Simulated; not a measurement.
Cs2RbScBr6

Space group Fm-3m. The cell comes from a database of computed structures, not from a measurement.

Input

```
crystal:
  lattice:
    - [0.0, 5.948368, 5.948368]
    - [5.948368, 0.0, 5.948368]
    - [5.948368, 5.948368, 0.0]
  atoms:
    - { symbol: Cs, position: [0.75, 0.75, 0.75] }
    - { symbol: Cs, position: [0.25, 0.25, 0.25] }
    - { symbol: Rb, position: [0.5, 0.5, 0.5] }
    - { symbol: Sc, position: [0.0, 0.0, 0.0] }
    - { symbol: Br, position: [0.776027, 0.223973, 0.223973] }
    - { symbol: Br, position: [0.223973, 0.223973, 0.776027] }
    - { symbol: Br, position: [0.223973, 0.776027, 0.776027] }
    - { symbol: Br, position: [0.223973, 0.776027, 0.223973] }
    - { symbol: Br, position: [0.776027, 0.223973, 0.776027] }
    - { symbol: Br, position: [0.776027, 0.776027, 0.223973] }
basis:
  ecutwfc: 500
  fft_grid_basis: typed
kpoints:
  mp_grid: { grid: [4, 4, 4] }
hamiltonian:
  xc: r2scan
  pseudopotentials: { kind: paw }
scf:
  occupations: { method: gaussian, width: 0.05 }
output:
  forces: true
  stress: true
  eigenvalues: true
  bader: true
  write_density: true
  volumetric_format: npy
  elf: true
```

Launched as:

```sh
dft run input.yaml --threads 2 --pin off --max-ram 4096MiB --backend cpu --events-out ev --progress --plain --runs-dir out
```

The picture shows the conventional cell (a = 11.90 Å, b = 11.90 Å, c = 11.90 Å, α = 90.00°, β = 90.00°, γ = 90.00°).

Level of theory: DFT r2SCAN, scalar-relativistic, plane waves, PAW.

**What will a map of ρ − Σ ρ(atoms) show?**

Br–Sc (2.66 Å): Δρ is +0.08 e/Å³ at the midpoint.
- Br–Rb (3.28 Å): Δρ is about zero at the midpoint, so little or no bond charge builds up halfway.
- Over the whole cell, outside the masked cores, the largest gain, 0.1 e/Å³, lies 1.1 Å from a bromine nucleus and 1.6 Å from a scandium one, and the largest loss lies at the edge of the masked core of Sc.
- In all about 0.20 e an atom is rearranged against the free atoms.
- Bader charges: Cs +0.90, Rb +0.84, Sc +1.95 and Br −0.77 e.

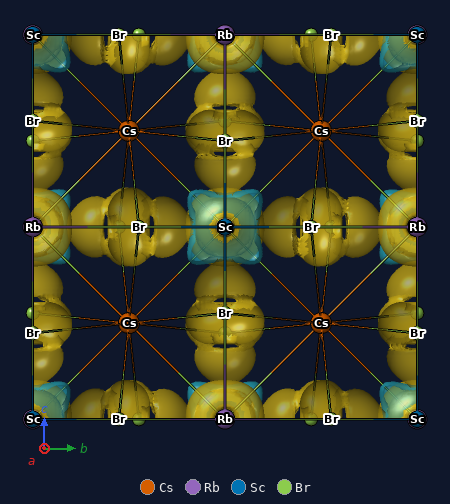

Computed deformation density: yellow surfaces at +0.02 and cyan ones at −0.02 e/Å³, in the conventional cell seen along the a axis (the regions close to the nuclei are left out).

Cores are masked to 1.0 Å (Cs), 1.0 Å (Rb), 1.0 Å (Sc) and 0.8 Å (Br).

Core electrons are frozen (PAW), so the fields are smoothed inside the atomic spheres.

The run took 74 s on 2 threads of Arm Neoverse N1, on a shared host, peak memory 1.9 GiB.
